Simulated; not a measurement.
## Geometry relaxation, with input and output: TiO (part 1 of 2)

TiO (2 atoms in the cell), computed with DFT PBEsol, scalar-relativistic, plane waves, PAW, PAW set soft_1, no spin polarisation.

The structure derives from an entry of the Crystallography Open Database. Figures and captions count atoms from 1; the log counts them from 0 in places.

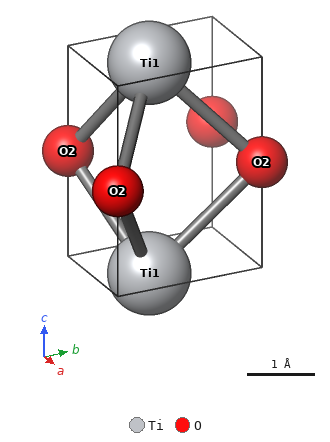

Figure 1. The input geometry (ball-and-stick view of the cell of the calculation, seen slightly off an axis; atoms are numbered from 1 in the order of the input).

Key numbers:

- outcome: converged
- space group (tolerance 0.01 Å): P-6m2 (187)
- electrons treated: 18
- free energy: −3037.4324 eV
- Fermi energy: 17.422 eV
- gap on the k-point mesh: none (metallic)
- pressure: 0.21 GPa
- final volume: 18.80 Å³
- largest force (length of the vector) at the end: under 0.001 eV/Å
- final cell: a = 2.787 Å, b = 2.787 Å, c = 2.795 Å, α = 90.00°, β = 90.00°, γ = 120.00°
- hardware: 4 threads of AMD EPYC (Zen 3), 32 GiB of memory available, shared host
- wall time: 6.4 s (CPU time 22 s)
- peak memory: 0.39 GiB

Remarks:

Warnings of the run: the PAW datasets were made with another functional.

Input:
```yaml
crystal:
  lattice:
    - [3.0309987015, 0.0, 0.0]
    - [-1.5154993507, 2.6249218743, 0.0]
    - [0.0, 0.0, 3.2377]
  atoms:
    - { symbol: Ti, position: [0.6666666667, 0.3333333333, 0.0] }
    - { symbol: O, position: [0.0, 0.0, 0.5] }
basis:
  ecutwfc: 520.0
kpoints:
  mp_grid: { grid: [9, 9, 6] }
hamiltonian:
  xc: pbesol
  pseudopotentials: { kind: paw, paw: { folder: soft_1 } }
scf:
  occupations: { method: gaussian, width: 0.1 }
output:
  forces: true
  stress: true
  eigenvalues: true
relax:
  adjacent_minimum: "off"
  f_tol: 0.05
  max_steps: 80
  cell: { stress_tol: 0.5 }
```

Launch command:
```bash
dft run input.yaml --threads 4 --pin off --max-ram 8192MiB --backend cpu --events-out ev --progress --plain --runs-dir out
```

Log:
```
Warning: [file] the record states the generating functional pbe (its physics header spells it `PBE`), which answers neither for hamiltonian.xc's functional nor for the pbesol family's — results may be inconsistent (PPs are generated against a specific XC)
Warning: [file] the record states the generating functional pbe (its physics header spells it `PBE`), which answers neither for hamiltonian.xc's functional nor for the pbesol family's — results may be inconsistent (PPs are generated against a specific XC)
Engine: dft, x86_64-unknown-linux-gnu
Pseudopotentials: kind: paw
Pseudopotential: Ti, paw, valence charge 12, recommended cutoff 420 eV (normal), [file]
Pseudopotential: O, paw, valence charge 6, recommended cutoff 420 eV (normal), [file]
Functional definition: PBEsol
  exchange = pbesol_x
  correlation = pbesol_c
Crystal: 2 atoms, lattice volume = 25.760 Å³
Basis set: ecut = 520 eV, 721 PW (Γ), exchange–correlation on 48×48×50 points (8 copies of the dense FFT grid, shifted against one another)
Bands: 13, of which v1, the nominal top of the filled ones, is band 9 counted from 1 (8 counted from 0)
Symmetry: 12 space group operations
Space group: P-6m2 (ITA 187), of the structure as read, at distance tolerance 3.0e-5 Å
k-points: 48 of 486 (time reversal used)
Non-local potential: Ti, projectors of the file, l = 0: 3, l = 1: 2, l = 2: 3, l = 3: 1
Non-local potential: O, projectors of the file, l = 0: 2, l = 1: 2, l = 2: 1
PAW form: soft (Blöchl's): semilocal exchange-correlation on the pseudo side does not see the compensation charge
PAW frozen core: Ti, regenerated for the run's functional, and the local potential with it (the file was generated under x = pbe(κ = 0.804, μ = 0.2195149727645171), c = pbe(β = 0.06672455060314922))
PAW frozen core: O, regenerated for the run's functional, and the local potential with it (the file was generated under x = pbe(κ = 0.804, μ = 0.2195149727645171), c = pbe(β = 0.06672455060314922))
PAW one-centre angular grid: Ti, 590 points (default); XC on 64 Gauss nodes
PAW one-centre angular grid: O, 110 points (default); XC on 64 Gauss nodes
Initial density: superposition of atomic densities (chi_scale 0.1, normalization cell, long waves kept (reshape's long-wave potential 0.00 eV rms))
Initial wavefunctions: pseudopotential atomic-orbital guess
Functional: x = pbesol(κ = 0.804, μ = 0.12345679012345678), c = pbesol(β = 0.046)
SCF iter   1: F=—  HF=-3037.359179 eV  |F-HF|=—  |Δ(HF+E_count)|=         —  Δρ=1.76e-1  dr2=8.77e0  ethr=3.10e-3  ⟨swp⟩=4.6  Hψ=2892  notcnv=0
preconditioner: auto → none  [insulator: Δε(μ)=0.190 eV  Ē_g=7.102 eV  σ=0.100 eV  W_gap=0.56  n_scr=8 (ndim 8)  ℏωp=23.1 eV  f_vac=0.000  D(μ)=0.19/eV (n_scr^D=0)  ε∞_Penn≈11.6]
SCF iter   2: F=—  HF=-3036.421392 eV  |F-HF|=—  |Δ(HF+E_count)|=   9.38e-1  Δρ=6.70e-2  dr2=1.45e0  ethr=3.10e-3  ⟨swp⟩=2.0  Hψ=1424  notcnv=0
SCF iter   3: F=—  HF=-3036.206900 eV  |F-HF|=—  |Δ(HF+E_count)|=   2.14e-1  Δρ=1.96e-2  dr2=1.13e-1  ethr=3.10e-3  ⟨swp⟩=2.2  Hψ=1218  notcnv=0
SCF iter   4: F=—  HF=-3036.185960 eV  |F-HF|=—  |Δ(HF+E_count)|=   2.09e-2  Δρ=4.58e-3  dr2=8.25e-3  ethr=6.27e-4  ⟨swp⟩=2.0  Hψ=1074  notcnv=0
SCF iter   5: F=—  HF=-3036.184064 eV  |F-HF|=—  |Δ(HF+E_count)|=   1.90e-3  Δρ=7.62e-4  dr2=9.50e-5  ethr=4.58e-5  ⟨swp⟩=1.5  Hψ=957  notcnv=0
SCF iter   6: F=—  HF=-3036.184065 eV  |F-HF|=—  |Δ(HF+E_count)|=   1.08e-6  Δρ=1.45e-4  dr2=5.78e-6  ethr=5.28e-7  ⟨swp⟩=2.3  Hψ=917  notcnv=0
SCF iter   7: F=—  HF=-3036.184065 eV  |F-HF|=—  |Δ(HF+E_count)|=   3.17e-7  Δρ=6.18e-5  dr2=1.40e-6  ethr=3.21e-8  ⟨swp⟩=1.0  Hψ=626  notcnv=0
SCF iter   8: F=—  HF=-3036.184065 eV  |F-HF|=—  |Δ(HF+E_count)|=   2.49e-7  Δρ=1.73e-5  dr2=1.14e-7  ethr=7.79e-9  ⟨swp⟩=1.9  Hψ=669  notcnv=0
SCF iter   9: F=-3036.184065 eV  HF=-3036.184065 eV  |F-HF|=1.60e-9  |Δ(HF+E_count)|=   2.14e-8  Δρ=2.14e-6  dr2=1.85e-9  ethr=5.56e-10  ⟨swp⟩=3.8  Hψ=1762  notcnv=0
SCF 1 converged in 9 iterations: F = -3036.184065 eV  dr2 = 1.85e-9
  greatest PAW one-centre occupation: 0.998 electrons in one spin orbital (limit 2), on the Ti atom at site 0 (counted from 0), in its partial waves of l = 0
relax step   1: F+E_penalty+E_count = -3036.18406465 eV  Δ(F+E_penalty+E_count) = +0.000e0 eV  max|allowed force component| = 1.041e-16 eV/Å  Δτ_max = 0.0000 Å  P = -40.423 GPa  Ω = 25.760 Å³  (9 SCF iters, dr2 threshold 1.00e-7 eV, accepted)
Crystal: 2 atoms, lattice volume = 23.039 Å³
Basis set: ecut = 520 eV, 635 PW (Γ), exchange–correlation on 48×48×50 points (8 copies of the dense FFT grid, shifted against one another)
Initial density: handed on by an earlier stage of this run
Initial wavefunctions: those handed on with the density
iter 1 solved again at ethr=1.22e-4 eV; its pass at ethr=3.10e-3 eV (dr2=2.20e-2 eV) is discarded
SCF iter   1: F=—  HF=-3036.861356 eV  |F-HF|=—  |Δ(HF+E_count)|=         —  Δρ=8.08e-3  dr2=2.19e-2  ethr=1.22e-4  ⟨swp⟩=1.0  Hψ=3775  notcnv=0
preconditioner: auto → none  [metal: Δε(μ)=0.123 eV  Ē_g=9.207 eV  σ=0.100 eV  W_gap=0.48  n_scr=8 (ndim 8)  ℏωp=24.5 eV  f_vac=0.000  D(μ)=0.08/eV (n_scr^D=0)]
SCF iter   2: F=—  HF=-3036.858112 eV  |F-HF|=—  |Δ(HF+E_count)|=   3.24e-3  Δρ=3.47e-3  dr2=3.75e-3  ethr=1.22e-4  ⟨swp⟩=1.0  Hψ=625  notcnv=0
SCF iter   3: F=—  HF=-3036.857652 eV  |F-HF|=—  |Δ(HF+E_count)|=   4.60e-4  Δρ=7.13e-4  dr2=7.58e-5  ethr=2.08e-5  ⟨swp⟩=2.5  Hψ=874  notcnv=0
SCF iter   4: F=—  HF=-3036.857632 eV  |F-HF|=—  |Δ(HF+E_count)|=   1.99e-5  Δρ=1.84e-4  dr2=5.08e-6  ethr=4.21e-7  ⟨swp⟩=2.0  Hψ=1020  notcnv=0
iter 5 did not close the SCF: its close was put off for the readings that it lacked (scf_convergence_deferred on its scf_iter line)
SCF iter   5: F=-3036.857632 eV  HF=-3036.857632 eV  |F-HF|=4.62e-8  |Δ(HF+E_count)|=   8.28e-9  Δρ=3.49e-5  dr2=1.40e-7  ethr=2.82e-8  ⟨swp⟩=2.0  Hψ=862  notcnv=0
SCF iter   6: F=-3036.857633 eV  HF=-3036.857633 eV  |F-HF|=1.42e-9  |Δ(HF+E_count)|=   7.59e-8  Δρ=5.35e-6  dr2=4.28e-9  ethr=7.80e-10  ⟨swp⟩=2.0  Hψ=2172  notcnv=0
SCF 2 converged in 6 iterations: F = -3036.857633 eV  dr2 = 4.28e-9
relax step   2: F+E_penalty+E_count = -3036.85763251 eV  Δ(F+E_penalty+E_count) = -6.736e-1 eV  max|allowed force component| = 5.089e-17 eV/Å  Δτ_max = 0.0000 Å  P = -33.616 GPa  Ω = 23.039 Å³  energy of the carried Pulay correction = +3.502e-4 eV  (6 SCF iters, dr2 threshold 2.00e-7 eV, accepted)
Crystal: 2 atoms, lattice volume = 20.588 Å³
Basis set: ecut = 520 eV, 563 PW (Γ), exchange–correlation on 48×48×50 points (8 copies of the dense FFT grid, shifted against one another)
iter 1 solved again at ethr=7.05e-5 eV; its pass at ethr=3.10e-3 eV (dr2=1.27e-2 eV) is discarded
SCF iter   1: F=—  HF=-3037.308423 eV  |F-HF|=—  |Δ(HF+E_count)|=         —  Δρ=7.21e-3  dr2=1.27e-2  ethr=7.05e-5  ⟨swp⟩=1.0  Hψ=3828  notcnv=0
preconditioner: auto → none  [insulator: Δε(μ)=0.166 eV  Ē_g=10.111 eV  σ=0.100 eV  W_gap=0.50  n_scr=8 (ndim 8)  ℏωp=25.9 eV  f_vac=0.000  D(μ)=0.06/eV (n_scr^D=0)  ε∞_Penn≈7.6]
SCF iter   2: F=—  HF=-3037.307087 eV  |F-HF|=—  |Δ(HF+E_count)|=   1.34e-3  Δρ=3.33e-3  dr2=2.50e-3  ethr=7.03e-5  ⟨swp⟩=2.0  Hψ=820  notcnv=0
SCF iter   3: F=—  HF=-3037.307011 eV  |F-HF|=—  |Δ(HF+E_count)|=   7.58e-5  Δρ=5.41e-4  dr2=3.95e-5  ethr=1.39e-5  ⟨swp⟩=2.0  Hψ=721  notcnv=0
SCF iter   4: F=—  HF=-3037.307008 eV  |F-HF|=—  |Δ(HF+E_count)|=   3.22e-6  Δρ=1.23e-4  dr2=1.51e-6  ethr=2.19e-7  ⟨swp⟩=2.0  Hψ=1007  notcnv=0
iter 5 did not close the SCF: its close was put off for the readings that it lacked (scf_convergence_deferred on its scf_iter line)
SCF iter   5: F=-3037.307008 eV  HF=-3037.307008 eV  |F-HF|=1.26e-8  |Δ(HF+E_count)|=   2.40e-8  Δρ=2.08e-5  dr2=3.20e-8  ethr=8.37e-9  ⟨swp⟩=2.0  Hψ=1009  notcnv=0
SCF iter   6: F=-3037.307008 eV  HF=-3037.307008 eV  |F-HF|=7.10e-10  |Δ(HF+E_count)|=   1.97e-8  Δρ=3.58e-6  dr2=1.69e-9  ethr=1.78e-10  ⟨swp⟩=2.0  Hψ=1972  notcnv=0
the search or the solves at the SCF's close seem to have found levels that the self-consistency loop had missed (the run counts 1). By its estimate they hold under 1e-12 electrons; where the run keeps them, the occupations were computed again with them
SCF 3 converged in 6 iterations: F = -3037.307008 eV  dr2 = 1.69e-9
relax step   3: F+E_penalty+E_count = -3037.30700769 eV  Δ(F+E_penalty+E_count) = -4.494e-1 eV  max|allowed force component| = 5.782e-17 eV/Å  Δτ_max = 0.0000 Å  P = -19.332 GPa  Ω = 20.588 Å³  energy of the carried Pulay correction = +7.011e-4 eV  (6 SCF iters, dr2 threshold 2.00e-7 eV, accepted)
Crystal: 2 atoms, lattice volume = 18.446 Å³
Basis set: ecut = 520 eV, 527 PW (Γ), exchange–correlation on 48×48×50 points (8 copies of the dense FFT grid, shifted against one another)
iter 1 solved again at ethr=5.33e-5 eV; its pass at ethr=3.10e-3 eV (dr2=9.59e-3 eV) is discarded
SCF iter   1: F=—  HF=-3037.426749 eV  |F-HF|=—  |Δ(HF+E_count)|=         —  Δρ=8.27e-3  dr2=9.69e-3  ethr=5.33e-5  ⟨swp⟩=1.0  Hψ=3911  notcnv=0
preconditioner: auto → none  [metal: Δε(μ)=0.114 eV  Ē_g=20.381 eV  σ=0.100 eV  W_gap=0.50  n_scr=8 (ndim 8)  ℏωp=34.5 eV  f_vac=0.000  D(μ)=0.12/eV (n_scr^D=0)]
SCF iter   2: F=—  HF=-3037.426041 eV  |F-HF|=—  |Δ(HF+E_count)|=   7.08e-4  Δρ=3.17e-3  dr2=1.50e-3  ethr=5.33e-5  ⟨swp⟩=2.9  Hψ=1170  notcnv=0
SCF iter   3: F=—  HF=-3037.426356 eV  |F-HF|=—  |Δ(HF+E_count)|=   3.15e-4  Δρ=9.24e-4  dr2=1.02e-4  ethr=8.34e-6  ⟨swp⟩=1.0  Hψ=624  notcnv=0
SCF iter   4: F=—  HF=-3037.426370 eV  |F-HF|=—  |Δ(HF+E_count)|=   1.42e-5  Δρ=1.02e-4  dr2=9.29e-7  ethr=5.68e-7  ⟨swp⟩=2.1  Hψ=876  notcnv=0
iter 5 did not close the SCF: its close was put off for the readings that it lacked (scf_convergence_deferred on its scf_iter line)
SCF iter   5: F=-3037.426370 eV  HF=-3037.426370 eV  |F-HF|=7.26e-9  |Δ(HF+E_count)|=   2.86e-7  Δρ=1.14e-5  dr2=1.09e-8  ethr=5.16e-9  ⟨swp⟩=2.2  Hψ=920  notcnv=0
SCF iter   6: F=-3037.426370 eV  HF=-3037.426370 eV  |F-HF|=6.62e-10  |Δ(HF+E_count)|=   1.68e-9  Δρ=2.57e-6  dr2=8.00e-10  ethr=6.03e-11  ⟨swp⟩=1.9  Hψ=2027  notcnv=0
SCF 4 converged in 6 iterations: F = -3037.426370 eV  dr2 = 8.00e-10
relax step   4: F+E_penalty+E_count = -3037.42637030 eV  Δ(F+E_penalty+E_count) = -1.194e-1 eV  max|allowed force component| = 1.665e-16 eV/Å  Δτ_max = 0.0000 Å  P = +5.531 GPa  Ω = 18.446 Å³  energy of the carried Pulay correction = +1.040e-3 eV  (6 SCF iters, dr2 threshold 2.00e-7 eV, accepted)
Crystal: 2 atoms, lattice volume = 18.800 Å³
iter 1 solved again at ethr=2.66e-6 eV; its pass at ethr=3.10e-3 eV (dr2=4.78e-4 eV) is discarded
```
